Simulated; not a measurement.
**How RbScS2 absorbs and reflects light**

Aim: the dielectric function of RbScS2, and the optical constants that follow from it.

Calculated with an electronic-structure code; DFT, PBE, plane-wave PAW, default files, scalar-relativistic, independent-particle optical response without local fields.

**1. Set-up**

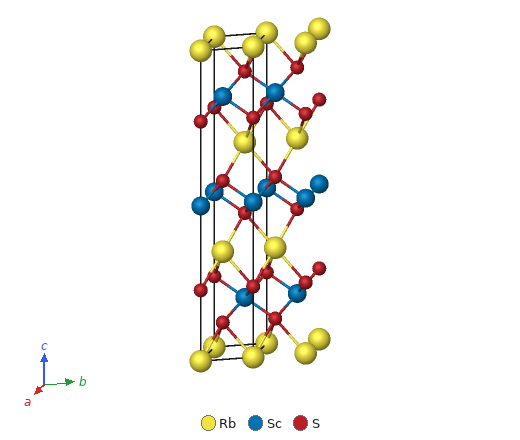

The cell as given, slightly off an axis (rubidium yellow, scandium blue, sulfur red). 1×2×1 cells are drawn. This picture shows the conventional cell, with its axes. Bonds to atoms that aren't drawn are left out. Some periodic images of atoms are drawn too.

**2. Ground state and bands**

First the ground state: is it a metal or has it a gap?

This step: DFT, PBE, plane-wave PAW, default files, scalar-relativistic, ground state.

The input, input.yaml:

```yaml
crystal:
  lattice:
    - [1.91495, 1.105596898, 7.552]
    - [-1.91495, 1.105596898, 7.552]
    - [0.0, -2.211193796, 7.552]
  atoms:
    - { symbol: Rb, position: [0.0, 0.0, 0.0] }
    - { symbol: Sc, position: [0.5, 0.5, 0.5] }
    - { symbol: S, position: [0.77189, 0.77189, 0.77189] }
    - { symbol: S, position: [0.22811, 0.22811, 0.22811] }
kpoints:
  mp_grid: { grid: [7, 7, 7] }
  band_path:
    path:
      - [[0.0, 0.0, 0.0], [0.5, 0.0, 0.0], [0.5, 0.1809549, -0.1809549]]
      - [[0.8190451, 0.5, 0.1809549], [0.5, 0.5, 0.5], [0.0, 0.0, 0.0], [0.34047745, 0.0, -0.34047745]]
      - [[0.65952255, 0.34047745, 0.0], [0.5, 0.5, 0.0], [0.65952255, 0.65952255, 0.1809549], [0.5, 0.5, 0.5]]
      - [[0.5, 0.0, 0.0], [0.8190451, 0.34047745, 0.34047745]]
    npoints: 6
scf:
  occupations: { method: fermi_dirac, width: 0.05 }
  n_extra_bands: 8
hamiltonian:
  xc: pbe
  pseudopotentials: { kind: paw }
output:
  forces: true
  stress: true
  populations: true
  write_bands: true
  write_density: true
  write_potential: true
  elf: true
  volumetric_format: npy
```

On the command line:

```bash
dft run input.yaml --threads 4 --pin off --max-ram 8192MiB --backend cpu --events-out ev --progress --plain --runs-dir out
```

Numbers of over 12 decimals in the logs are rounded to 6 here.

Log:

```text
basis.fft_grid_basis auto: the FFT boxes are laid along the combinations [[1, -1, 0], [0, 1, 0], [0, -1, 1]] of the cell's own vectors, 3.830, 7.869 and 3.830 Å long. The dense box has 27×54×27 points. Along the cell's own vectors, as sized, it would have 54×54×54, 4.00 times as many. Of the 12 symmetry operations that the crystal satisfies within crystal.symmetry.tolerance (time reversal apart; of a slab, those that [...]
scf.n_extra_bands = 8 over 16 filled bands (N_el = 32.0): the run solves 24 bands
Engine: dft, x86_64-unknown-linux-gnu
Pseudopotentials: kind: paw
Pseudopotential: Rb, paw, valence charge 9, recommended cutoff 420 eV (normal), Rb.paw
Pseudopotential: Sc, paw, valence charge 11, recommended cutoff 420 eV (normal), Sc.paw
Pseudopotential: S, paw, valence charge 6, recommended cutoff 420 eV (normal), S.paw
Functional definition: PBE
  parameter kappa = 0.804
  parameter beta = 0.066725
  exchange = pbe_x(kappa = kappa, mu = beta*pi^2/3)
  correlation = pbe_c(beta = beta)
Crystal: 4 atoms, lattice volume = 95.933 Å³
Basis set: ecut = 420 eV, 1885 PW (Γ), FFT grids on a1−a2, a2, −a2+a3, exchange–correlation on 54×108×54 points (8 copies of the dense FFT grid, shifted against one another)
Bands: 24, of which v1, the nominal top of the filled ones, is band 16 counted from 1 (15 counted from 0)
Symmetry: 12 space group operations
Space group: R-3m (ITA 166), of the structure as read, at distance tolerance 4.6e-5 Å
k-points: 44 of 343
Non-local potential: Rb, projectors of the file, l = 0: 3, l = 1: 2, l = 2: 2
Non-local potential: Sc, projectors of the file, l = 0: 3, l = 1: 2, l = 2: 3, l = 3: 1
Non-local potential: S, projectors of the file, l = 0: 2, l = 1: 2, l = 2: 2
PAW form: soft (Blöchl's): semilocal exchange-correlation on the pseudo side does not see the compensation charge
PAW one-centre angular grid: Rb, 110 points (default); XC on 64 Gauss nodes
PAW one-centre angular grid: Sc, 590 points (default); XC on 64 Gauss nodes
PAW one-centre angular grid: S, 110 points (default); XC on 64 Gauss nodes
Initial density: superposition of atomic densities (neutral atoms: chi_scale 0, normalization atom), corrected by the library's trained network
Initial wavefunctions: pseudopotential atomic-orbital guess
Functional: x = pbe(κ = 0.804, μ = 0.219515), c = pbe(β = 0.066725)
SCF iter   1: F=—  HF=-7214.183840 eV  |F-HF|=—  |Δ(HF+E_count)|=         —  Δρ=7.72e-4  dr2=1.05e-3  ethr=1.77e-3  ⟨swp⟩=6.4  Hψ=5642  notcnv=0  defer=6
preconditioner: auto → Resta (q_TF=auto, 2.272 Å⁻¹)  ε∞=4.0  [insulator: Δε(μ)=1.758 eV  Ē_g=10.271 eV  σ=0.050 eV  W_gap=1.00  n_scr=22 (ndim 8)  ℏωp=17.8 eV  f_vac=0.015  D(μ)=0.00/eV (n_scr^D=0)  ε∞_Penn≈4.0]
SCF iter   2: F=—  HF=-7214.183589 eV  |F-HF|=—  |Δ(HF+E_count)|=   2.51e-4  Δρ=3.23e-4  dr2=1.28e-4  ethr=3.29e-6  ⟨swp⟩=2.1  Hψ=1929  notcnv=0  defer=7
SCF iter   3: F=—  HF=-7214.183624 eV  |F-HF|=—  |Δ(HF+E_count)|=   3.56e-5  Δρ=1.79e-4  dr2=2.55e-5  ethr=3.99e-7  ⟨swp⟩=2.4  Hψ=1570  notcnv=0  defer=7
SCF iter   4: F=—  HF=-7214.183721 eV  |F-HF|=—  |Δ(HF+E_count)|=   9.62e-5  Δρ=2.64e-5  dr2=1.21e-6  ethr=7.96e-8  ⟨swp⟩=2.0  Hψ=1469  notcnv=0  defer=7
SCF iter   5: F=—  HF=-7214.183721 eV  |F-HF|=—  |Δ(HF+E_count)|=   2.52e-7  Δρ=1.02e-5  dr2=1.40e-7  ethr=3.78e-9  ⟨swp⟩=2.0  Hψ=1249  notcnv=0  defer=7
SCF iter   6: F=-7214.183721 eV  HF=-7214.183721 eV  |F-HF|=1.32e-8  |Δ(HF+E_count)|=   1.21e-7  Δρ=2.43e-6  dr2=8.44e-9  ethr=3.13e-10  ⟨swp⟩=12.8  Hψ=6762  notcnv=0
SCF 1 converged in 6 iterations: F = -7214.183721 eV  dr2 = 8.44e-9
  greatest PAW one-centre occupation: 0.998 electrons in one spin orbital (limit 2), on the Sc atom at site 1 (counted from 0), in its partial waves of l = 0
NSCF: frozen V_eff on 58 k-points
SCF converged after 6 iterations
Free energy (F): -7214.183721 eV
Harris-Foulkes:  -7214.183721 eV  (|F-HF|=1.32e-8)
Internal energy: -7214.183721 eV  (E = F + TS)
E sigma→0 (E₀):  -7214.183721 eV
Fermi energy:    7.338664 eV
--- Per-component energies (eV) ---
  E_band       = -238.257558
  E_kinetic    = 670.997602
  E_local      = -1777.158160  (includes V_loc(G=0)·N_el)
  E_nonlocal   = 309.597358
  E_hartree    = 582.613577
  E_xc         = -432.845342
  E_vxc        = -445.826872  (∫ρ·V_xc dr)
  E_paw        = -4772.976306  (= ΣΔE_a)
  E_vpaw       = -161.095623  (= ΣTr[D̂ρ^β])
  E_aug_tail   = 0.000012  (compensation charges beyond the density's cutoff)
  E_ewald      = -1794.412462
  E_smearing   = -0.000000  (= −TS)
  E_closure    = -0.000000  (closes the sum)
  Σ components = -7214.183721   (vs F -7214.183721, Δ=0.00e0)
--- Forces (eV/Å), atoms counted from 1 ---
  atom   1  Rb     0.00000000     0.00000000     0.00000000
  atom   2  Sc     0.00000000     0.00000000    -0.00000000
  atom   3  S      0.00000000     0.00000000    -0.02257948
  atom   4  S      0.00000000    -0.00000000     0.02257948
  max |Σ_I F_I| component: 6.94e-18 eV/Å
--- Stress (GPa, compression-positive) ---
        1.485086       0.000000       0.000000
        0.000000       1.485086       0.000000
        0.000000       0.000000       1.238482
  P = ⅓ Tr σ = 1.4029 GPa (14.029 kbar)
--- Band table (eV; the first three rows and the last of 44) ---
  k-point 0: bands = [... 12 lower, 4.7174, 6.1170, 6.4619, 6.4619, 8.9445, 8.9445, 9.0390, 10.0626, ... 4 higher]
  k-point 1: bands = [... 12 lower, 4.7667, 5.5566, 6.1254, 6.1597, 8.9041, 9.2695, 9.3601, 10.3851, ... 4 higher]
  k-point 2: bands = [... 12 lower, 4.4847, 4.8721, 5.6675, 5.8343, 8.6893, 9.6912, 9.8487, 10.3868, ... 4 higher]
  k-point 43: bands = [... 12 lower, 4.7857, 5.6547, 5.7685, 6.1216, 8.8539, 9.2673, 9.6612, 10.2766, ... 4 higher]
--- Löwdin populations: 4 sites ---
  site symbol       q [e]
     0     Rb      8.2501
     1     Sc     10.1226
     2      S      6.7340
     3      S      6.7340
  spilling = 0.004978 (of n_electrons = 32.000000)
```

Elapsed: 1.9 s, on 4 threads of Intel Xeon Platinum 8488C (Sapphire Rapids), shared host; peak memory 0.52 GiB; 6.7 s of CPU time.

The column dr2 measures how far the density is from self-consistency, as an energy; F and HF (Harris–Foulkes) agree once it is small.

This step gave:

| Quantity | Value |
| --- | --- |
| free energy | -7214.1837 eV |
| Fermi energy | 7.339 eV |
| gap by band count | 1.775 eV |
| electrons | 32 |
| symmetry operations | 12 |
| pressure | 1.403 GPa |
| volume | 95.93 Å³ |
| gap on the path | 1.734 eV |
| least direct gap on the path | 2.483 eV |

There is a gap, 1.73 eV on the path, so no carriers' term is needed. The cell is left with a pressure of 1.4 GPa and forces up to 0.02 eV/Å, as it stands unrelaxed at this level.

Electronic bands along the path, in eV, zero at the Fermi level; v1 is the highest filled band, c1 the lowest empty one:

| point | v4 | v3 | v2 | v1 | c1 | c2 | c3 | c4 |
| --- | --- | --- | --- | --- | --- | --- | --- | --- |
| Γ | -2.62 | -1.22 | -0.88 | -0.88 | 1.61 | 1.61 | 1.70 | 2.72 |
| L | -2.37 | -2.37 | -2.33 | -2.02 | 1.18 | 2.55 | 2.60 | 3.18 |
| B1 | -3.46 | -2.54 | -2.31 | -2.28 | 1.84 | 2.41 | 2.46 | 3.57 |
| jump to B | -3.46 | -2.54 | -2.31 | -2.28 | 1.84 | 2.41 | 2.46 | 3.57 |
| Z | -2.59 | -2.12 | -0.97 | -0.97 | 1.62 | 1.62 | 2.09 | 2.93 |
| Γ | -2.62 | -1.22 | -0.88 | -0.88 | 1.61 | 1.61 | 1.70 | 2.72 |
| X | -3.46 | -2.55 | -2.34 | -2.26 | 1.85 | 2.42 | 2.46 | 3.52 |
| jump to Q | -3.46 | -2.55 | -2.34 | -2.26 | 1.85 | 2.42 | 2.46 | 3.52 |
| F | -2.70 | -2.46 | -1.91 | -1.89 | 0.86 | 2.54 | 2.60 | 3.65 |
| P1 | -2.63 | -2.45 | -1.94 | -1.92 | 0.92 | 2.53 | 2.60 | 3.55 |
| Z | -2.59 | -2.12 | -0.97 | -0.97 | 1.62 | 1.62 | 2.09 | 2.93 |
| jump to L | -2.37 | -2.37 | -2.33 | -2.02 | 1.18 | 2.55 | 2.60 | 3.18 |
| P | -2.63 | -2.45 | -1.94 | -1.92 | 0.92 | 2.53 | 2.60 | 3.55 |

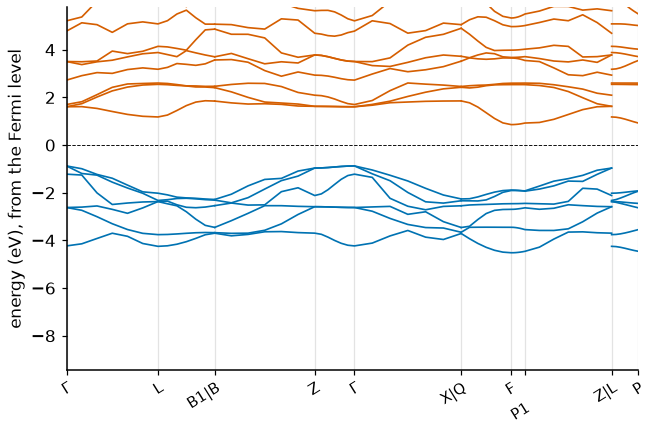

Electronic bands along the path; lines of filled and empty bands in two colours.

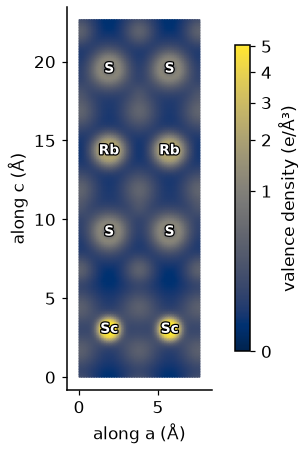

Valence density in the ac plane of the conventional cell at fractional y = 0.000, with atoms of Rb and Sc and S within 0.2 Å of it. It is the smooth field of the valence electrons, not physical close to the nuclei. The map starts off the cell's origin, so that atoms lie inside it. The colour scale is stretched toward low values.

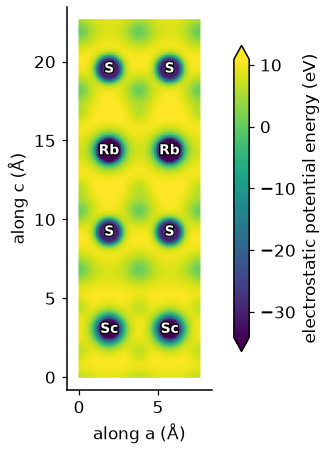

Electrostatic potential energy in the ac plane of the conventional cell at fractional y = 0.000, with atoms of Rb and Sc and S within 0.2 Å of it. With pseudopotentials it is smooth inside the atoms' cores, unlike the true potential. The map starts off the cell's origin, so that atoms lie inside it.

[end of part 1 of 2]

[Logs are printed without paths, hosts, clocks, repeated set-up lines and the standing remarks that a program may print on its own settings, such as how far it seeks lower states.]

[Hosts, paths, dates, database ids (printed as entryN), source tags and the programs' standing remarks are cut or masked in the printed files.]
